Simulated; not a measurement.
# LuF₃: band edges and thermopower

LuF₃, trigonal, space group P3̄m1 (No. 164), a = 3.799 Å and c = 4.211 Å. The bands were computed in the unnamed code with LDA on 18 × 18 × 12 k-points. Transport follows from them with one relaxation time τ for all states and with bands that stay as they are when carriers are added. The cell was relaxed with the same functional.

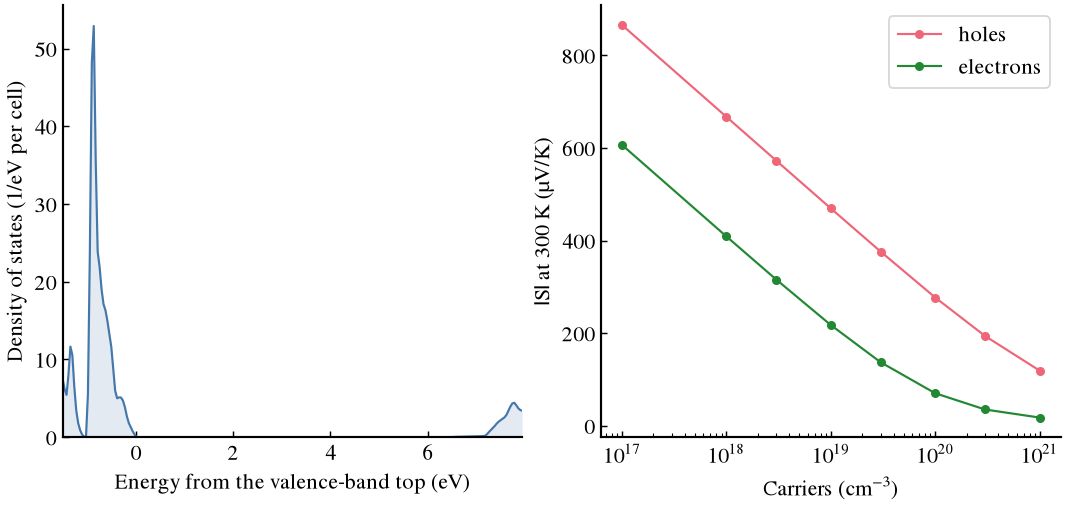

The computed gap is 6.44 eV; gaps from LDA are as a rule too small. Within 0.3 eV of the edges of the gap the cell has 0.72 states below and 0.015 above, both spins counted. Where an edge holds more states, the same number of carriers leaves the Fermi level further out of the band, so |S| is larger for holes: 277 against 70 µV/K for electrons at 10²⁰ cm⁻³. A crystal with so wide a gap can hardly be doped like this; the curves show what its bands alone would give. Whether LuF₃ takes this structure at room conditions isn't tested here.

Measured cost of this study's runs, whether or not they are used above (unnamed code, LDA, LuF3, 4 atoms, cutoff 420 eV), all on 2 threads of Arm Neoverse V2, shared host:

| run | k-mesh | dense mesh | runs | wall time |
| --- | --- | --- | --- | --- |
| SCF | 6×6×4 | – | 1 | 1.2 s |
| cell relaxation | 9×9×6 | – | 2 | 6.2 to 16 s each |
| SCF, dense-mesh levels and bands, from a saved state | 9×9×6 | 18×18×12 | 1 | 13 s |
| SCF and states at listed k-points, from a saved state | 9×9×6 | – | 1 | 7.4 s |
